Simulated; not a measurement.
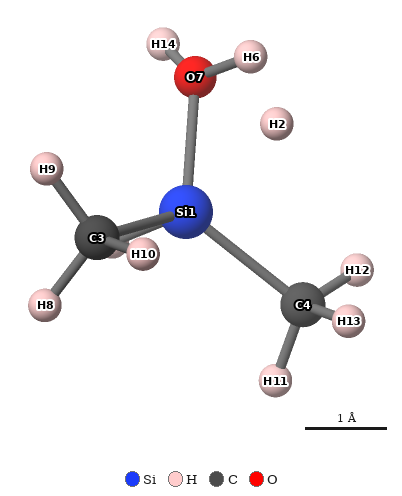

The structure as given in the input (ball-and-stick view, seen at a tilt; atoms are numbered from 1 in the order of the input).

C₂H₁₀OSi: geometry relaxation

The run: geometry relaxation of C₂H₁₀OSi. Method and program: RKS PBE0-D4/def2-SVP.

The input holds or restrains some coordinates. Figures and captions count atoms from 1; the log counts them from 0 in places.

The input:
```yaml
crystal:
  periodic: [false, false, false]
  atoms:
    - {symbol: Si, position_ang: [-0.122600, 0.212200, 0.187200]}
    - {symbol: H, position_ang: [1.616100, -0.423900, -0.322100]}
    - {symbol: C, position_ang: [-0.554500, -1.516600, 0.834500]}
    - {symbol: C, position_ang: [-0.486000, 0.643200, -1.622700]}
    - {symbol: H, position_ang: [-1.153000, 1.042100, 0.889300]}
    - {symbol: H, position_ang: [1.956600, 0.478000, 0.465100]}
    - {symbol: O, position_ang: [1.202200, 1.113200, 1.003900]}
    - {symbol: H, position_ang: [-1.624100, -1.620500, 0.975400]}
    - {symbol: H, position_ang: [-0.079100, -1.701000, 1.792000]}
    - {symbol: H, position_ang: [-0.234500, -2.296700, 0.154600]}
    - {symbol: H, position_ang: [-1.547100, 0.800500, -1.777100]}
    - {symbol: H, position_ang: [0.025200, 1.554500, -1.913300]}
    - {symbol: H, position_ang: [-0.167800, -0.140500, -2.299000]}
    - {symbol: H, position_ang: [1.168600, 1.855500, 1.632300]}
basis:
  gaussian: {orbitals: def2-SVP}
hamiltonian: {xc: pbe0, dispersion: d4}
relax: {f_tol: 0.04, max_steps: 150, escape_saddle: false, constraints: [{distance: [0, 6]}, {distance: [1, 5]}, {distance: [0, 1]}, {distance: [5, 6]}]}
```

Machine: 8 threads of Intel Xeon @ 2.50GHz, 180 GiB of memory available, shared host.

Run as:
```bash
dft run in.yaml --threads 8 --pin off --events-out ev --progress --plain --max-ram 19148MiB
```

The program's output:
```
Functional definition: PBE0
  name "PBE0"
  cite "Adamo & Barone, J. Chem. Phys. 110, 6158 (1999) doi:10.1063/1.478522"
  cite "Perdew, Burke & Ernzerhof, Phys. Rev. Lett. 77, 3865 (1996) doi:10.1103/PhysRevLett.77.3865"
  parent pbe
  parameter a = 0.25
  parameter kappa = 0.804
  parameter beta = 0.06672455060314922
  exchange = (1 - a)*pbe_x(kappa = kappa, mu = beta*pi^2/3) + a*exact_x
  correlation = pbe_c(beta = beta)
1192 factors; integrals over basis functions are off by at most 3.4e-4 eV
mean field evaluation 1: about -12137.1125 eV, gradient 6.5e1 eV
mean field evaluation 2: about -12134.0704 eV, gradient 7.4e1 eV
mean field evaluation 4: about -12146.3989 eV, gradient 3.2e0 eV
mean field evaluation 8: about -12146.4280 eV, gradient 5.8e-2 eV
mean field evaluation 16: about -12146.4280 eV, gradient 9.9e-6 eV
mean field -12146.42803560 eV, -446.3729971636 hartree, gradient 9.9e-6 eV, S^2 0.000000; 0 other end points of the search recorded, 0 dependent functions left out
the calculation of the forces begins
reference -12146.42806466 eV, -446.3729982316 hartree; 22, 22 occupied and 88, 88 virtual orbitals, 1192 factors
relax step   1: F+E_penalty+E_count = -12146.64995689 eV  Δ(F+E_penalty+E_count) = +0.000e0 eV  max|allowed force component| = 6.478e-1 eV/Å  Δτ_max = 0.0000 Å  (25 SCF iters, accepted)
  distance Si 0 - O 6 held at 1.798303 Å   reaction = -7.1766e-1 eV/Å
  distance H 1 - H 5 held at 1.244607 Å   reaction = +7.2781e-1 eV/Å
  distance Si 0 - H 1 held at 1.920179 Å   reaction = +2.9466e-1 eV/Å
  distance H 5 - O 6 held at 1.123790 Å   reaction = +3.8819e-2 eV/Å
these checks for a lower state are left out or cut short: starts, cluster_reference, orbital_swaps, neighbouring_geometries, increment
1192 factors; integrals over basis functions are off by at most 3.6e-4 eV
mean field -12146.48842574 eV, -446.3752164603 hartree, gradient 3.1e-5 eV, S^2 0.000000; 0 other end points of the search recorded, 0 dependent functions left out
[... from here on the field's lines of each further geometry are left out, up to the last ...]
relax step   2: F+E_penalty+E_count = -12146.71174080 eV  Δ(F+E_penalty+E_count) = -6.178e-2 eV  max|allowed force component| = 2.562e-1 eV/Å  Δτ_max = 0.0763 Å  (24 SCF iters, accepted)
relax step   3: F+E_penalty+E_count = -12146.71728782 eV  Δ(F+E_penalty+E_count) = -5.547e-3 eV  max|allowed force component| = 4.836e-2 eV/Å  Δτ_max = 0.0198 Å  (24 SCF iters, accepted)
relax step   4: F+E_penalty+E_count = -12146.71741760 eV  Δ(F+E_penalty+E_count) = -1.298e-4 eV  max|allowed force component| = 5.940e-2 eV/Å  Δτ_max = 0.0061 Å  (22 SCF iters, accepted)
relax step   5: F+E_penalty+E_count = -12146.71743060 eV  Δ(F+E_penalty+E_count) = -1.300e-5 eV  max|allowed force component| = 6.958e-2 eV/Å  Δτ_max = 0.0016 Å  (18 SCF iters, accepted)
relax step   6: F+E_penalty+E_count = -12146.71832786 eV  Δ(F+E_penalty+E_count) = -8.973e-4 eV  max|allowed force component| = 2.508e-1 eV/Å  Δτ_max = 0.0299 Å  (23 SCF iters, accepted)
relax step   7: F+E_penalty+E_count = -12146.72131270 eV  Δ(F+E_penalty+E_count) = -2.985e-3 eV  max|allowed force component| = 6.334e-1 eV/Å  Δτ_max = 0.1160 Å  (26 SCF iters, accepted)
relax step   8: F+E_penalty+E_count = -12146.74104093 eV  Δ(F+E_penalty+E_count) = -1.973e-2 eV  max|allowed force component| = 2.162e-1 eV/Å  Δτ_max = 0.1999 Å  (28 SCF iters, accepted)
relax step   9: F+E_penalty+E_count = -12146.74158306 eV  Δ(F+E_penalty+E_count) = -5.421e-4 eV  max|allowed force component| = 4.527e-2 eV/Å  Δτ_max = 0.0547 Å  (23 SCF iters, accepted)
the calculation of the forces begins
reference -12146.51857965 eV, -446.3763245961 hartree; 22, 22 occupied and 88, 88 virtual orbitals, 1192 factors
relax step  10: F+E_penalty+E_count = -12146.74252551 eV  Δ(F+E_penalty+E_count) = -9.425e-4 eV  max|allowed force component| = 1.862e-2 eV/Å  Δτ_max = 0.0307 Å  (24 SCF iters, accepted)
```

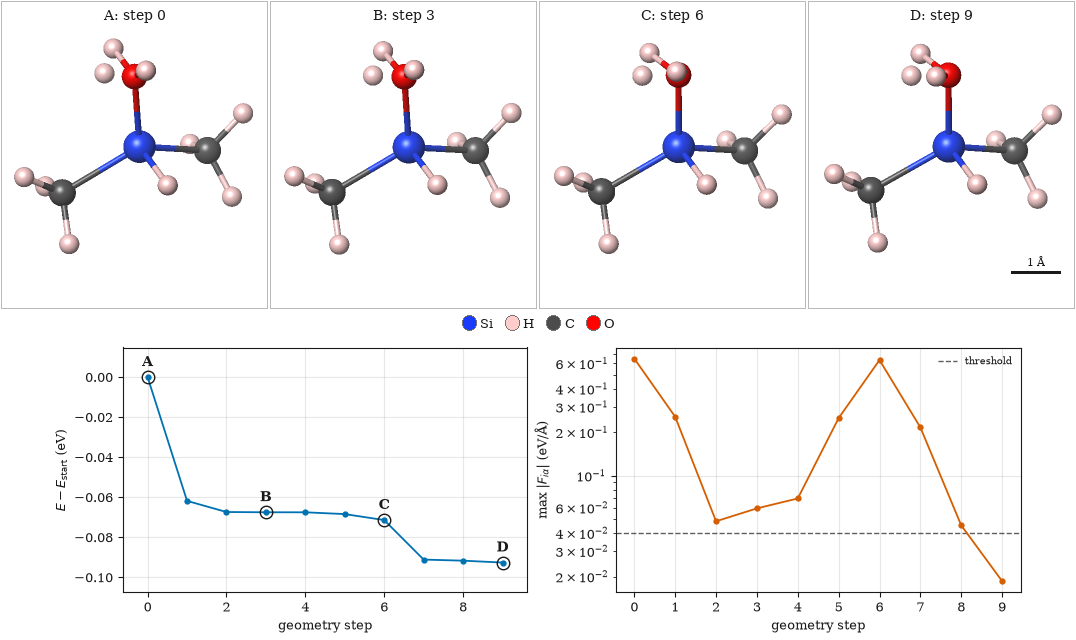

Frames of the restrained relaxation (ball-and-stick view, seen at an oblique angle) above the curves, on which the letters mark them (the first geometry is step 0 here and step 1 in the log).

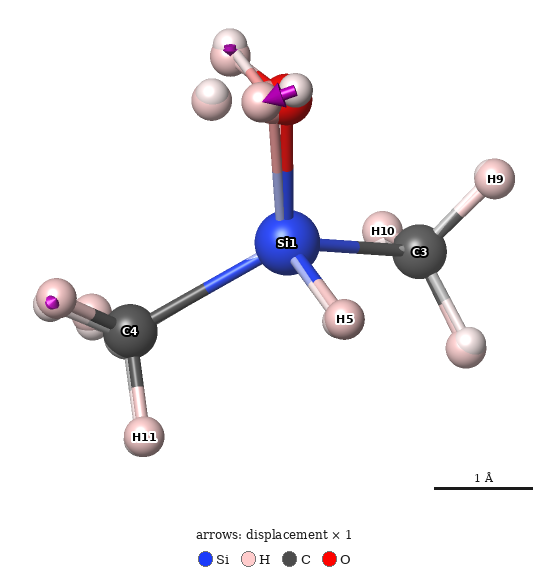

Start (faint) and end (solid) with the displacements as pink arrows, at true length (ball-and-stick view, seen at an oblique angle). The two geometries are laid on each other by the best rigid fit. The largest move after the best rigid fit is that of H14, 0.37 Å. By element the largest moves are H 0.37 Å, O 0.15 Å, C 0.07 Å, Si 0.05 Å. Among the contacts that change: Si1–H5 1.498 → 1.525 Å, Si1–C3 1.896 → 1.874 Å, C3–H10 1.083 → 1.099 Å, Si1–C4 1.896 → 1.880 Å. Among the angles that change: H6–O7–H14 139.8° → 127.6°, Si1–O7–H14 130.5° → 122.1°, Si1–O7–H6 89.6° → 83.7°. The energy falls by 0.093 eV in 9 geometry steps. Largest force component left free by the constraints: 0.65 eV/Å at the start, 0.019 eV/Å at the end. (Atoms are counted from 1 in the order of the input.)

```
  distance Si 0 - O 6 held at 1.798303 Å   reaction = -8.5195e-1 eV/Å
  distance H 1 - H 5 held at 1.244607 Å   reaction = +8.4372e-1 eV/Å
  distance Si 0 - H 1 held at 1.920179 Å   reaction = +8.5206e-2 eV/Å
  distance H 5 - O 6 held at 1.123790 Å   reaction = -2.3307e-2 eV/Å
1192 factors; integrals over basis functions are off by at most 3.7e-4 eV
mean field -12146.51855125 eV, -446.3763235526 hartree, gradient 2.9e-5 eV, S^2 0.000000; 1 other end points of the search recorded, 0 dependent functions left out
the calculation of the forces begins
reference -12146.51857965 eV, -446.3763245961 hartree; 22, 22 occupied and 88, 88 virtual orbitals, 1192 factors
Total energy: -12146.74255391 eV, -446.3845554983 hartree
Atom 0 at    -0.132329     0.187253     0.228595 Å, force    -0.544388    -0.419691    -0.454071 eV/Å
Atom 1 at     1.573736    -0.467018    -0.361624 Å, force     0.116886     0.650401     0.569192 eV/Å
Atom 2 at    -0.558890    -1.538570     0.820930 Å, force     0.006959     0.000455     0.000563 eV/Å
Atom 3 at    -0.451504     0.655516    -1.564392 Å, force    -0.018617    -0.006067     0.005789 eV/Å
Atom 4 at    -1.154847     1.054079     0.954926 Å, force     0.000391     0.002774    -0.006488 eV/Å
Atom 5 at     1.852747     0.458741     0.422067 Å, force    -0.172205    -0.628863    -0.553620 eV/Å
Atom 6 at     1.182784     1.024658     1.124769 Å, force     0.613480     0.396392     0.450722 eV/Å
Atom 7 at    -1.650696    -1.651590     0.915242 Å, force     0.000609    -0.001421    -0.003059 eV/Å
Atom 8 at    -0.118853    -1.702243     1.817771 Å, force     0.000625     0.005879    -0.005032 eV/Å
Atom 9 at    -0.162043    -2.310624     0.146392 Å, force    -0.003329    -0.001124     0.001224 eV/Å
Atom 10 at    -1.529962     0.811035    -1.728386 Å, force    -0.000799     0.005608    -0.005562 eV/Å
Atom 11 at     0.058605     1.603783    -1.801297 Å, force    -0.000083    -0.001996     0.000728 eV/Å
Atom 12 at    -0.076762    -0.106950    -2.262109 Å, force     0.003189     0.002245     0.002803 eV/Å
Atom 13 at     1.168012     1.981930     1.287215 Å, force    -0.002719    -0.004592    -0.003188 eV/Å
Dipole moment:     0.105830     0.416069     0.127091 e Å
```

Trajectory as extended XYZ (Å, eV, eV/Å), 8 of the 10 frames kept, from step=1 to step=10:
```
14
Properties=species:S:1:pos:R:3:forces:R:3 step=1 energy=-12146.64996
Si   -0.1226    0.2122    0.1872   -0.1133  -0.6645  -0.5951
H     1.6161   -0.4239   -0.3221    0.1151   0.4657   0.4043
C    -0.5545   -1.5166    0.8345    0.2101   0.5861  -0.4405
C    -0.4860    0.6432   -1.6227    0.1679  -0.3753   0.6478
H    -1.1530    1.0421    0.8893   -0.1582   0.3222   0.2777
H     1.9566    0.4780    0.4651   -0.5506  -0.5483  -0.4895
O     1.2022    1.1132    1.0039    0.3786   0.3865   0.3604
H    -1.6241   -1.6205    0.9754   -0.6443   0.0745   0.1044
H    -0.0791   -1.7010    1.7920    0.3004  -0.0180   0.5139
H    -0.2345   -2.2967    0.1546    0.2958  -0.3969  -0.3957
H    -1.5471    0.8005   -1.7771   -0.6450   0.1320   0.0382
H     0.0252    1.5545   -1.9133    0.3226   0.5059  -0.0759
H    -0.1678   -0.1405   -2.2990    0.2951  -0.4567  -0.3387
H     1.1686    1.8555    1.6323    0.0258  -0.0131  -0.0113
14
Properties=species:S:1:pos:R:3:forces:R:3 step=2 energy=-12146.71174
Si   -0.1475    0.2265    0.1990   -0.1361  -0.4464  -0.3923
H     1.5647   -0.4498   -0.3469    0.2030   0.7041   0.5983
C    -0.5460   -1.5104    0.8155   -0.0136   0.2449  -0.1150
C    -0.4783    0.6245   -1.6142   -0.0301  -0.0849   0.2562
H    -1.1441    1.0993    0.9391   -0.1047   0.0035  -0.0012
H     1.8949    0.4567    0.4395   -0.2368  -0.6722  -0.5719
O     1.1874    1.1158    1.0122    0.3736   0.3187   0.2996
H    -1.6290   -1.6208    0.9545   -0.1537  -0.0244   0.0525
H    -0.0616   -1.6784    1.7857    0.0540  -0.0163   0.1334
H    -0.1907   -2.2843    0.1244    0.0681  -0.0318  -0.0781
H    -1.5526    0.7796   -1.7757   -0.1515   0.0543  -0.0353
H     0.0423    1.5503   -1.8898    0.0598   0.1313  -0.0339
H    -0.1252   -0.1707   -2.2818    0.0679  -0.0844  -0.0197
H     1.1855    1.8617    1.6386    0.0000  -0.0965  -0.0926
14
Properties=species:S:1:pos:R:3:forces:R:3 step=4 energy=-12146.71742
Si   -0.1369    0.2191    0.1942   -0.3253  -0.2639  -0.2769
H     1.5778   -0.4462   -0.3574    0.1527   0.6644   0.6338
C    -0.5506   -1.5054    0.8157    0.0169   0.0250  -0.0342
C    -0.4828    0.6255   -1.6086    0.0040  -0.0324   0.0375
H    -1.1523    1.0857    0.9269   -0.0010   0.0101   0.0058
H     1.9016    0.4478    0.4457   -0.2332  -0.6031  -0.5930
O     1.1930    1.1076    1.0162    0.3598   0.1481   0.1889
H    -1.6391   -1.6175    0.9487    0.0245   0.0060   0.0019
H    -0.0719   -1.6683    1.7947   -0.0112  -0.0097  -0.0009
H    -0.1814   -2.2795    0.1268   -0.0024  -0.0002   0.0219
H    -1.5628    0.7751   -1.7709    0.0217   0.0035   0.0047
H     0.0324    1.5608   -1.8804   -0.0098  -0.0024  -0.0102
H    -0.1159   -0.1680   -2.2764   -0.0012   0.0226  -0.0028
H     1.1889    1.8633    1.6248    0.0046   0.0319   0.0236
14
Properties=species:S:1:pos:R:3:forces:R:3 step=5 energy=-12146.71743
Si   -0.1369    0.2189    0.1944   -0.3244  -0.2639  -0.2785
H     1.5779   -0.4456   -0.3580    0.1525   0.6632   0.6353
C    -0.5507   -1.5056    0.8157    0.0174   0.0251  -0.0336
C    -0.4827    0.6255   -1.6083    0.0035  -0.0320   0.0362
H    -1.1522    1.0857    0.9269   -0.0027   0.0106   0.0066
H     1.9014    0.4481    0.4456   -0.2327  -0.6021  -0.5945
O     1.1928    1.1067    1.0175    0.3606   0.1286   0.1764
H    -1.6392   -1.6176    0.9485    0.0240   0.0059   0.0019
H    -0.0721   -1.6685    1.7947   -0.0112  -0.0098  -0.0007
H    -0.1814   -2.2797    0.1269   -0.0022  -0.0004   0.0214
H    -1.5626    0.7753   -1.7707    0.0213   0.0037   0.0049
H     0.0327    1.5607   -1.8802   -0.0097  -0.0020  -0.0100
H    -0.1159   -0.1679   -2.2762   -0.0010   0.0223  -0.0027
H     1.1889    1.8640    1.6234    0.0045   0.0508   0.0373
14
Properties=species:S:1:pos:R:3:forces:R:3 step=6 energy=-12146.71833
Si   -0.1366    0.2163    0.1967   -0.3261  -0.2839  -0.2401
H     1.5773   -0.4527   -0.3529    0.1533   0.7250   0.5529
C    -0.5517   -1.5061    0.8152   -0.0023  -0.0177  -0.0096
C    -0.4811    0.6272   -1.6041    0.0194  -0.0130  -0.0009
H    -1.1524    1.0846    0.9272    0.0031   0.0111   0.0091
H     1.8995    0.4664    0.4221   -0.2365  -0.6749  -0.5128
O     1.1933    1.0858    1.0389    0.3807  -0.0156   0.0732
H    -1.6411   -1.6198    0.9400    0.0220   0.0012  -0.0028
H    -0.0820   -1.6668    1.7993   -0.0107   0.0010  -0.0135
H    -0.1750   -2.2817    0.1322   -0.0077   0.0011   0.0174
H    -1.5612    0.7750   -1.7679    0.0233   0.0006   0.0124
H     0.0311    1.5648   -1.8753   -0.0125  -0.0065  -0.0046
H    -0.1110   -0.1627   -2.2744   -0.0046   0.0206   0.0008
H     1.1909    1.8695    1.6033   -0.0016   0.2508   0.1186
14
Properties=species:S:1:pos:R:3:forces:R:3 step=7 energy=-12146.72131
Si   -0.1369    0.2072    0.2092   -0.3608  -0.3879  -0.3137
H     1.5737   -0.4569   -0.3565    0.1433   0.7266   0.4272
C    -0.5545   -1.5138    0.8133   -0.0470  -0.0891   0.0494
C    -0.4736    0.6344   -1.5887    0.0353   0.0290  -0.0501
H    -1.1508    1.0814    0.9348    0.0066   0.0151   0.0150
H     1.8835    0.4864    0.3941   -0.2794  -0.7346  -0.3877
O     1.1947    1.0205    1.1033    0.6022   1.0449   0.6196
H    -1.6452   -1.6328    0.9145   -0.0022  -0.0093  -0.0062
H    -0.1094   -1.6718    1.8097   -0.0061   0.0221  -0.0281
H    -0.1589   -2.2919    0.1443   -0.0085   0.0131  -0.0055
H    -1.5532    0.7784   -1.7551   -0.0081   0.0019   0.0181
H     0.0303    1.5781   -1.8550   -0.0052   0.0026   0.0100
H    -0.0965   -0.1432   -2.2689   -0.0033  -0.0009   0.0136
H     1.1967    1.9241    1.5011   -0.0669  -0.6334  -0.3617
14
Properties=species:S:1:pos:R:3:forces:R:3 step=9 energy=-12146.74158
Si   -0.1383    0.1816    0.2322   -0.5559  -0.4148  -0.4971
H     1.5688   -0.4736   -0.3540    0.1141   0.6413   0.5152
C    -0.5611   -1.5454    0.8234    0.0048   0.0107   0.0008
C    -0.4495    0.6602   -1.5606   -0.0186  -0.0177   0.0146
H    -1.1608    1.0468    0.9616    0.0051  -0.0102  -0.0128
H     1.8484    0.4657    0.4130   -0.2210  -0.6612  -0.4827
O     1.1780    1.0268    1.1192    0.7084   0.4333   0.4338
H    -1.6525   -1.6625    0.9199    0.0093   0.0016  -0.0010
H    -0.1177   -1.7031    1.8194   -0.0027  -0.0059   0.0091
H    -0.1610   -2.3175    0.1510   -0.0044   0.0028  -0.0024
H    -1.5249    0.8248   -1.7358    0.0029  -0.0007   0.0070
H     0.0697    1.6059   -1.7854    0.0043   0.0205  -0.0044
H    -0.0708   -0.0973   -2.2613   -0.0032  -0.0095   0.0033
H     1.1719    1.9877    1.2573   -0.0434   0.0098   0.0166
14
Properties=species:S:1:pos:R:3:forces:R:3 step=10 energy=-12146.74253
Si   -0.1323    0.1873    0.2286   -0.5444  -0.4197  -0.4541
H     1.5737   -0.4670   -0.3616    0.1169   0.6504   0.5692
C    -0.5589   -1.5386    0.8209    0.0070   0.0005   0.0006
C    -0.4515    0.6555   -1.5644   -0.0186  -0.0061   0.0058
H    -1.1548    1.0541    0.9549    0.0004   0.0028  -0.0065
H     1.8527    0.4587    0.4221   -0.1722  -0.6289  -0.5536
O     1.1828    1.0247    1.1248    0.6135   0.3964   0.4507
H    -1.6507   -1.6516    0.9152    0.0006  -0.0014  -0.0031
H    -0.1189   -1.7022    1.8178    0.0006   0.0059  -0.0050
H    -0.1620   -2.3106    0.1464   -0.0033  -0.0011   0.0012
H    -1.5300    0.8110   -1.7284   -0.0008   0.0056  -0.0056
H     0.0586    1.6038   -1.8013   -0.0001  -0.0020   0.0007
H    -0.0768   -0.1070   -2.2621    0.0032   0.0022   0.0028
H     1.1680    1.9819    1.2872   -0.0027  -0.0046  -0.0032
```

Key numbers:

```csv
quantity,value
outcome,converged under the restraints of the input
total energy,−12146.7426 eV
mean-field energy,−12146.5186 eV
dispersion energy,−0.2240 eV
SCF solution under orbital rotations,stable
"largest force (length of the vector) at the end, held atoms and coordinates included",0.872 eV/Å
dipole moment,2.15 D
wall time,25 s (CPU time 2.1 min)
peak memory,0.26 GiB
```
